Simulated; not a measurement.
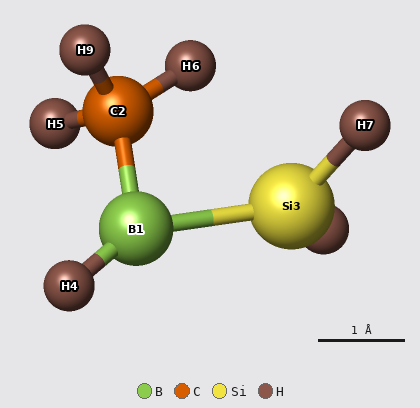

**Figure 1.** The structure as given in the input (ball-and-stick view, seen at a tilt; atoms are numbered from 1 in the order of the input). Bond lengths as drawn: B–C 1.57 Å, B–H 1.18 Å, B–Si 1.93 Å, C–H 1.10 to 1.12 Å and H–Si 1.48 Å.

CH6BSi (charge +1): single-point calculation

The run: single-point calculation of CH6BSi, charge +1. Method and program: RHF-CCSD(T), frozen core/def2-TZVPP.

The geometry comes from this level: PBE0-D4/def2-TZVP.

### The program's output
```
Functional definition: HF
  name "HF"
  cite "Fock, Z. Phys. 61, 126 (1930) doi:10.1007/BF01340294"
  parent pbe
  exchange = exact_x
  correlation = 0
1072 factors; integrals over basis functions are off by at most 1.2e-3 eV
mean field evaluation 1: about -9647.1131 eV, gradient 4.0e1 eV
mean field evaluation 2: about -9647.1148 eV, gradient 4.0e1 eV
mean field evaluation 4: about -9651.4999 eV, gradient 3.0e0 eV
mean field evaluation 8: about -9651.5516 eV, gradient 1.4e-1 eV
mean field evaluation 16: about -9651.5502 eV, gradient 4.5e-1 eV
mean field -9651.55177813 eV, -354.6879857895 hartree, gradient 3.1e-6 eV, S^2 0.000000; 0 other end points of the search recorded, 0 dependent functions left out
7 core orbitals not correlated: weight in the atoms' cores, before any rotation towards them, 1.000 or more for the frozen orbitals, at most 0.000 for the correlated occupied ones
reference -9651.55177813 eV, -354.6879857895 hartree; 8, 8 occupied and 173, 173 virtual orbitals, 1072 factors
second order -10.29101259 eV of doubles, -0.00000000 eV of singles
cycle   1  -11.13127175 eV  change   -8.4e-1 eV  update   7.7e-2
cycle   2  -11.48566424 eV  change   -3.5e-1 eV  update   2.5e-2
cycle   3  -11.53164814 eV  change   -4.6e-2 eV  update   1.1e-2
cycle   4  -11.52688375 eV  change    4.8e-3 eV  update   3.7e-3
cycle   5  -11.52581436 eV  change    1.1e-3 eV  update   1.7e-3
cycle   6  -11.52585732 eV  change   -4.3e-5 eV  update   6.7e-4
cycle   7  -11.52582181 eV  change    3.6e-5 eV  update   2.4e-4
cycle   8  -11.52590365 eV  change   -8.2e-5 eV  update   9.9e-5
cycle   9  -11.52591652 eV  change   -1.3e-5 eV  update   3.2e-5
cycle  10  -11.52590390 eV  change    1.3e-5 eV  update   1.2e-5
```

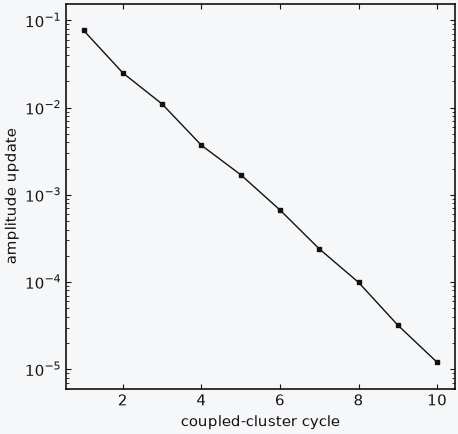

**Figure 2.** Convergence of the coupled-cluster equations: amplitude update against the coupled-cluster cycle. The residual falls at every step.

```
perturbative correction -0.42861932 eV, -0.0157514694 hartree
Total energy: -9663.50630134 eV, -355.1273064146 hartree
```

This output came from the following input.

### Input file
```yaml
crystal:
  periodic: [false, false, false]
  atoms:
    - {symbol: B, position_ang: [-1.069697, 0.434052, -0.130638]}
    - {symbol: C, position_ang: [0.246901, 1.011606, -0.772630]}
    - {symbol: Si, position_ang: [0.130277, -0.949001, 0.479702]}
    - {symbol: H, position_ang: [-2.164895, 0.864029, -0.166853]}
    - {symbol: H, position_ang: [0.099102, 1.083000, -1.858415]}
    - {symbol: H, position_ang: [1.233947, 0.489444, -0.656403]}
    - {symbol: H, position_ang: [1.021704, -0.690076, 1.628863]}
    - {symbol: H, position_ang: [0.573778, -1.998859, -0.460174]}
    - {symbol: H, position_ang: [0.416927, 2.016109, -0.362508]}
basis:
  gaussian: {orbitals: def2-TZVPP}
total_charge: 1
correlation: {method: ccsd_t}
```

Launched with:
```bash
dft run in.yaml --threads 2 --pin off --events-out ev --progress --plain --max-ram 4352MiB
```

### Key numbers

| quantity | value |
| --- | --- |
| outcome | converged |
| total energy | −9663.5063 eV |
| mean-field energy | −9651.5518 eV |
| CCSD correlation | −11.5259 eV |
| (T) correction | −0.4286 eV |
| T1 diagnostic | 0.013 |
| SCF solution under orbital rotations | stable |
| hardware | 2 threads of Arm Neoverse V2, 23 GiB of memory available, shared host |
| wall time | 20 s (CPU time 39 s) |
| peak memory | 1.9 GiB |
